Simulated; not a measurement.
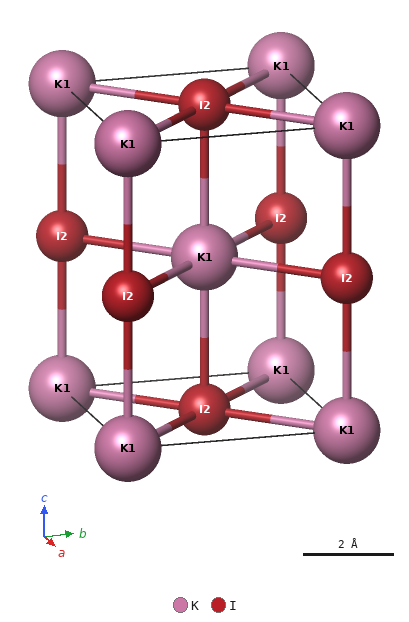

**Figure 1.** The structure as given in the input (ball-and-stick view of the cell 2 times as large as that of the calculation, set on its symmetry axes, seen slightly off an axis; atoms are numbered from 1 in the order of the input). An atom can appear more than once, as a periodic image. Near neighbours in the periodic cell (some may lie outside the picture): K has 6 I at 3.52 to 3.60 Å; I has 6 K at 3.52 to 3.60 Å.

## KI: field-gradient calculation

KI (I4/mmm, 2 atoms in the cell), computed with DFT, PBE, PAW with the program's default frozen-core files, scalar-relativistic, no spin polarisation.

The structure derives from an entry of the Crystallography Open Database. It belongs to a series of runs on one base structure; here: x and y stretched by +2 %, z held, PAW files. Figures and captions count atoms from 1; the log counts them from 0 in places.

**Output**
```
I: output.efg is read without spin–orbit coupling, which moves field gradients at and beside such atoms by some per cent and up to a factor of two; PAW files take it under magnetization.noncollinear and magnetization.spin_orbit
Engine: dft, x86_64-unknown-linux-gnu
Pseudopotentials: kind: paw
Pseudopotential: K, paw, valence charge 9, recommended cutoff 420 eV (normal), K.paw
Pseudopotential: I, paw, valence charge 17, recommended cutoff 420 eV (normal), I.paw
Functional definition: PBE
  parameter kappa = 0.804
  parameter beta = 0.06672455060314922
  exchange = pbe_x(kappa = kappa, mu = beta*pi^2/3)
  correlation = pbe_c(beta = beta)
Crystal: 2 atoms, lattice volume = 91.105 Å³
Basis set: ecut = 420 eV, 1811 PW (Γ), exchange–correlation on 72×72×72 points (8 copies of the dense FFT grid, shifted against one another)
Bands: 17, of which v1, the nominal top of the filled ones, is band 13 counted from 1 (12 counted from 0)
Symmetry: 16 space group operations
Space group: I4/mmm (ITA 139), of the structure as read, at distance tolerance 4.5e-5 Å
k-points: 59 of 512
Non-local potential: K, projectors of the file, l = 0: 3, l = 1: 2, l = 2: 2
Non-local potential: I, projectors of the file, l = 0: 2, l = 1: 2, l = 2: 2, l = 3: 2
PAW form: soft (Blöchl's): semilocal exchange-correlation on the pseudo side does not see the compensation charge
PAW one-centre angular grid: K, 110 points (default); XC on 64 Gauss nodes
PAW one-centre angular grid: I, 590 points (default); XC on 64 Gauss nodes
Initial density: superposition of atomic densities (neutral atoms: chi_scale 0, normalization atom), corrected by the library's trained network
Initial wavefunctions: pseudopotential atomic-orbital guess
Functional: x = pbe(κ = 0.804, μ = 0.2195149727645171), c = pbe(β = 0.06672455060314922)
SCF iter   1: F=—  HF=-9053.695864 eV  |F-HF|=—  |Δ(HF+E_count)|=         —  Δρ=2.39e-4  dr2=2.90e-5  ethr=1.77e-3  ⟨swp⟩=7.9  Hψ=6153  notcnv=0
preconditioner: auto → none  [insulator: Δε(μ)=3.883 eV  Ē_g=13.698 eV  σ=0.010 eV  W_gap=1.00  n_scr=14 (ndim 8)  ℏωp=14.6 eV  f_vac=0.153  D(μ)=0.00/eV (n_scr^D=0)  ε∞_Penn≈2.1]
SCF iter   2: F=—  HF=-9053.695186 eV  |F-HF|=—  |Δ(HF+E_count)|=   6.78e-4  Δρ=2.68e-4  dr2=1.16e-4  ethr=1.12e-7  ⟨swp⟩=3.8  Hψ=3422  notcnv=0
SCF iter   3: F=—  HF=-9053.695151 eV  |F-HF|=—  |Δ(HF+E_count)|=   3.50e-5  Δρ=1.34e-4  dr2=2.43e-5  ethr=1.12e-7  ⟨swp⟩=2.0  Hψ=1775  notcnv=0
SCF iter   4: F=—  HF=-9053.695154 eV  |F-HF|=—  |Δ(HF+E_count)|=   3.10e-6  Δρ=2.14e-5  dr2=5.23e-7  ethr=9.36e-8  ⟨swp⟩=2.0  Hψ=1777  notcnv=0
iter 5 did not close the SCF: its close was put off for the readings that it lacked (scf_convergence_deferred on its scf_iter line)
SCF iter   5: F=-9053.695155 eV  HF=-9053.695155 eV  |F-HF|=4.85e-8  |Δ(HF+E_count)|=   1.07e-6  Δρ=5.19e-6  dr2=4.38e-8  ethr=2.01e-9  ⟨swp⟩=2.0  Hψ=1772  notcnv=0
SCF iter   6: F=-9053.695155 eV  HF=-9053.695155 eV  |F-HF|=9.92e-9  |Δ(HF+E_count)|=   1.79e-8  Δρ=2.14e-6  dr2=8.32e-9  ethr=1.68e-10  ⟨swp⟩=6.7  Hψ=6426  notcnv=0
SCF 1 converged in 6 iterations: F = -9053.695155 eV  dr2 = 8.32e-9
  greatest PAW one-centre occupation: 0.999 electrons in one spin orbital (limit 2), on the I atom at site 1 (counted from 0), in its partial waves of l = 2
```

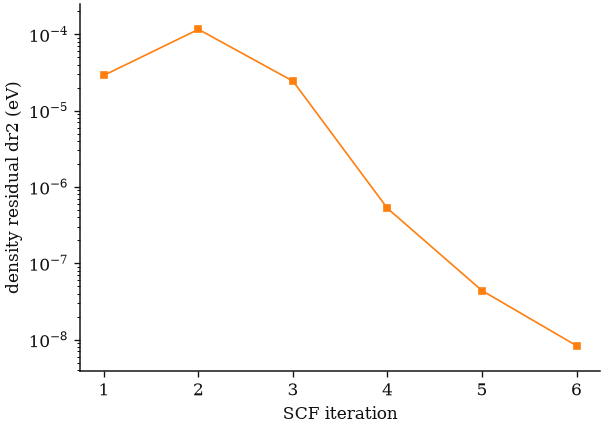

**Figure 2.** Convergence of the self-consistent field: density residual dr2 against the SCF iteration. The residual comes down, with one marked jump up, by a factor of about 4, at step 2.

```
SCF converged after 6 iterations
Free energy (F): -9053.695155 eV
Harris-Foulkes:  -9053.695155 eV  (|F-HF|=9.92e-9)
Internal energy: -9053.695155 eV  (E = F + TS)
E sigma→0 (E₀):  -9053.695155 eV
Fermi energy:    3.967255 eV
--- Per-component energies (eV) ---
  E_band       = -528.025142
  E_kinetic    = 442.774746
  E_local      = -2868.997968  (includes V_loc(G=0)·N_el)
  E_nonlocal   = -77.437538
  E_hartree    = 1358.156778
  E_xc         = -263.336892
  E_vxc        = -293.598000  (∫ρ·V_xc dr)
  E_paw        = -5599.019313  (= ΣΔE_a)
  E_vpaw       = -447.074254  (= ΣTr[D̂ρ^β])
  E_aug_tail   = -0.000012  (compensation charges beyond the density's cutoff)
  E_ewald      = -2045.834956
  E_smearing   = -0.000000  (= −TS)
  E_closure    = 0.000000  (closes the sum)
  Σ components = -9053.695155   (vs F -9053.695155, Δ=0.00e0)
--- Forces (eV/Å), atoms counted from 1 ---
  atom   1  K     -0.00000000     0.00000000     0.00000000
  atom   2  I      0.00000000     0.00000000    -0.00000000
  max |Σ_I F_I| component: 4.89e-29 eV/Å
--- Stress (GPa, compression-positive) ---
        0.042867       0.000000       0.000000
        0.000000       0.042867       0.000000
        0.000000       0.000000       0.501431
  P = ⅓ Tr σ = 0.1957 GPa (1.957 kbar)
--- PAW observables at the nuclei: V_zz in 10²¹ V/m², potentials from the cell's mean, atoms counted from 1 ---
  atom   1  K  V_zz =    -0.284024   η = 0.0000   by run symmetry: allowed
            electrostatic potential = -2062.632607 V   contact ρ = 34767.090951 e/Å³
  atom   2  I  V_zz =    -0.360753   η = 0.0000   by run symmetry: allowed
            electrostatic potential = -8884.389500 V   contact ρ = 1603912.721919 e/Å³
--- Band table (eV; the first three rows and the last of 59) ---
  k-point 0: bands = ["-40.6983", "-40.6980", "-40.6956", "-40.6955", "-40.6955", "-26.5368", "-10.0213", "-10.0213", "-10.0211", "-8.4395", "2.0150", "2.0150", "2.0168", "5.9075", "8.4953", "8.4953", "8.6108"]
  k-point 1: bands = ["-40.6983", "-40.6980", "-40.6956", "-40.6955", "-40.6955", "-26.5366", "-10.0409", "-10.0217", "-10.0213", "-8.4031", "1.7742", "1.9653", "1.9674", "6.2761", "8.4510", "8.6602", "8.7389"]
  k-point 2: bands = ["-40.6983", "-40.6980", "-40.6956", "-40.6955", "-40.6955", "-26.5360", "-10.0855", "-10.0228", "-10.0217", "-8.3174", "1.2996", "1.8513", "1.8552", "6.9916", "8.5623", "9.0862", "9.1571"]
  k-point 58: bands = ["-40.6983", "-40.6980", "-40.6956", "-40.6955", "-40.6955", "-26.5344", "-10.0609", "-10.0382", "-10.0382", "-8.3058", "1.0816", "1.6487", "1.6487", "6.9966", "7.7202", "10.1144", "10.6208"]
```

**File rho_z.tsv**
```
# z_ang	rho[e/angstrom^3]
# format = dft-planar-average/11
# lattice	0.000000000	3.595041000	3.524550000
# lattice	3.595041000	0.000000000	3.524550000
# lattice	3.595041000	3.595041000	0.000000000
# sites	2
# site	19	0.000000000	0.000000000	0.000000000
# site	53	3.595041000	3.595041000	3.524550000
0.000000	3.277420e-1
0.141227	3.205975e-1
0.282453	2.990160e-1
0.423680	2.637315e-1
0.564906	2.194275e-1
0.706133	1.746656e-1
0.847359	1.377757e-1
0.988586	1.141630e-1
1.129812	1.049967e-1
1.271039	1.086169e-1
1.412265	1.227630e-1
1.553492	1.445163e-1
1.694719	1.780973e-1
1.835945	2.413646e-1
1.977172	3.478801e-1
2.118398	4.850716e-1
2.259625	6.193526e-1
2.400851	7.157430e-1
2.542078	7.505800e-1
2.683304	7.157430e-1
2.824531	6.193526e-1
2.965758	4.850716e-1
3.106984	3.478801e-1
3.248211	2.413646e-1
3.389437	1.780973e-1
3.530664	1.445163e-1
3.671890	1.227630e-1
3.813117	1.086169e-1
3.954343	1.049967e-1
4.095570	1.141630e-1
4.236796	1.377757e-1
4.378023	1.746656e-1
4.519250	2.194275e-1
4.660476	2.637315e-1
4.801703	2.990160e-1
4.942929	3.205975e-1
```

**File v_z.tsv**
```
# z_ang	v_es[eV]	v_tot[eV]
# format = dft-planar-average/11
# xc	pbe
# density_cutoff_ev	1680
# datasets	K=:simpson_from_first_knot:soft	I=:simpson_from_first_knot:soft
# lattice	0.000000000	3.595041000	3.524550000
# lattice	3.595041000	0.000000000	3.524550000
# lattice	3.595041000	3.595041000	0.000000000
# sites	2
# site	19	0.000000000	0.000000000	0.000000000
# site	53	3.595041000	3.595041000	3.524550000
0.000000	1.576374e0	-5.483021e0
0.141227	1.677035e0	-5.359287e0
0.282453	1.974273e0	-4.996109e0
0.423680	2.450732e0	-4.420054e0
0.564906	3.067985e0	-3.686457e0
0.706133	3.755858e0	-2.890327e0
0.847359	4.410169e0	-2.154355e0
0.988586	4.912521e0	-1.603193e0
1.129812	5.155276e0	-1.360623e0
1.271039	5.079471e0	-1.509502e0
1.412265	4.749850e0	-1.984106e0
1.553492	4.322127e0	-2.609561e0
1.694719	3.950076e0	-3.218662e0
1.835945	3.732696e0	-3.692452e0
1.977172	3.697036e0	-3.971424e0
2.118398	3.811378e0	-4.062938e0
2.259625	4.000823e0	-4.032097e0
2.400851	4.170278e0	-3.966256e0
2.542078	4.237583e0	-3.935711e0
2.683304	4.170278e0	-3.966256e0
2.824531	4.000823e0	-4.032097e0
2.965758	3.811378e0	-4.062938e0
3.106984	3.697036e0	-3.971424e0
3.248211	3.732696e0	-3.692452e0
3.389437	3.950076e0	-3.218662e0
3.530664	4.322127e0	-2.609561e0
3.671890	4.749850e0	-1.984106e0
3.813117	5.079471e0	-1.509502e0
3.954343	5.155276e0	-1.360623e0
4.095570	4.912521e0	-1.603193e0
4.236796	4.410169e0	-2.154355e0
4.378023	3.755858e0	-2.890327e0
4.519250	3.067985e0	-3.686457e0
4.660476	2.450732e0	-4.420054e0
4.801703	1.974273e0	-4.996109e0
4.942929	1.677035e0	-5.359287e0
```

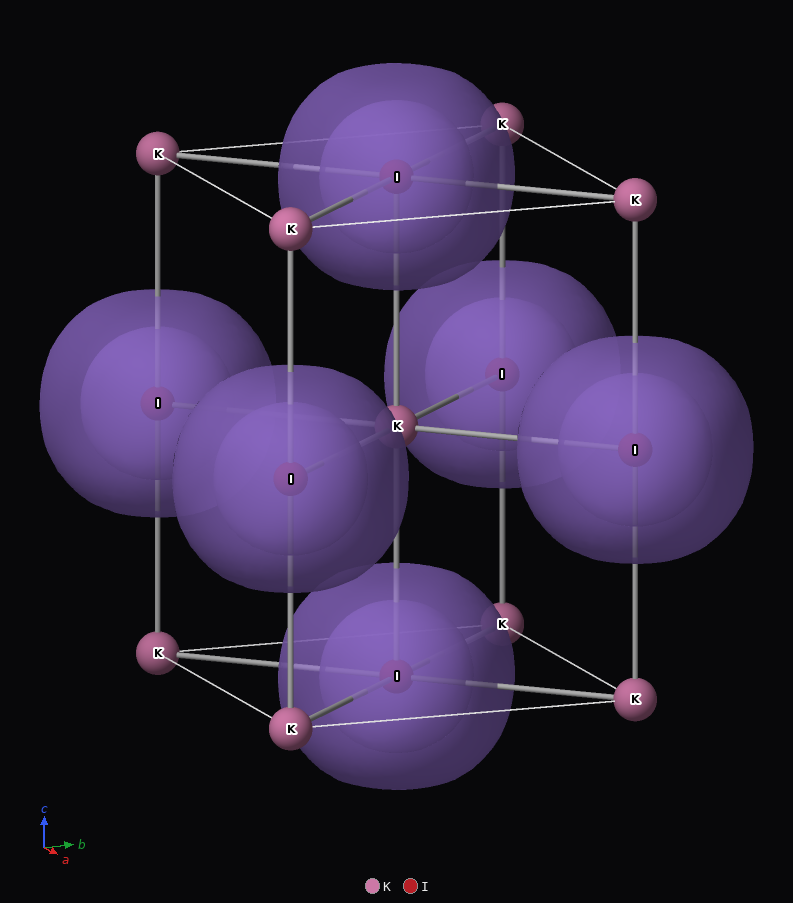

**Figure 3.** Isosurface of the ELF at 0.7 (purple), seen slightly off an axis. Only the valence region is drawn (cores and ρ < 0.01 e/Å³ removed). Sticks mark near contacts. The outline is the cell set on symmetry axes. Values along the shortest contacts: K–I (3.52 Å): the ELF peaks at about 0.80 in the valence shell of I, 1.3 Å from its nucleus, and drops to about 0.05 between the two atoms, as expected for two separate closed shells. K–I (3.60 Å): the ELF peaks at about 0.80 in the valence shell of I, 1.3 Å from its nucleus, and drops to about 0.05 between the two atoms (a closed-shell, largely ionic contact). The fields are those of the smooth PAW valence density.

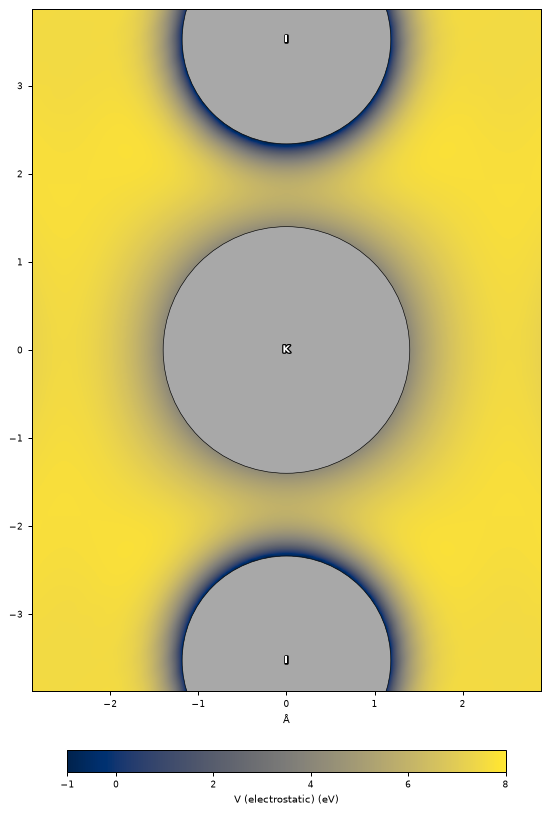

**Figure 4.** Electrostatic potential (local pseudopotential plus Hartree) felt by an electron on the (100) plane of the conventional cell. Grey discs, where drawn, cover atomic cores. Outside the cores the potential energy rises away from the atoms and is highest about 2.2 Å from the nearest atoms; outside the discs it spans about 9 eV, and its zero is arbitrary.

This output came from the following input.

**Input**
```yaml
crystal:
  lattice:
    - [0.0, 3.595041, 3.52455]
    - [3.595041, 0.0, 3.52455]
    - [3.595041, 3.595041, 0.0]
  atoms:
    - { symbol: K, position: [0.0, 0.0, 0.0] }
    - { symbol: I, position: [0.5, 0.5, 0.5] }
kpoints:
  mp_grid: { grid: [8, 8, 8] }
scf:
  occupations: { method: fermi_dirac, width: 0.01 }
hamiltonian:
  xc: pbe
  pseudopotentials: { kind: paw }
output:
  forces: true
  stress: true
  eigenvalues: true
  efg: { contact_densities: true }
  write_density: true
  write_potential: true
  elf: true
  volumetric_format: npy
```

Command:
```bash
dft run input.yaml --threads 1 --pin off --max-ram 2048MiB --backend cpu --events-out ev --progress --plain --runs-dir out
```

**Key numbers**

- outcome: converged
- space group (tolerance 0.01 Å): I4/mmm (139)
- electrons treated: 26
- free energy: −9053.6952 eV
- Fermi energy: 3.967 eV
- gap on the k-point mesh: 3.89 eV
- pressure: 0.20 GPa
- field gradient V_zz (10²¹ V/m²): K −0.28, I −0.36
- largest force (length of the vector): under 0.001 eV/Å
- hardware: 1 thread of Intel Xeon (Sapphire Rapids), 32 GiB of memory available, shared host
- wall time: 7.4 s
- peak memory: 0.5 GiB

**Notes**

Warnings of the run: the field gradients leave out spin–orbit coupling.
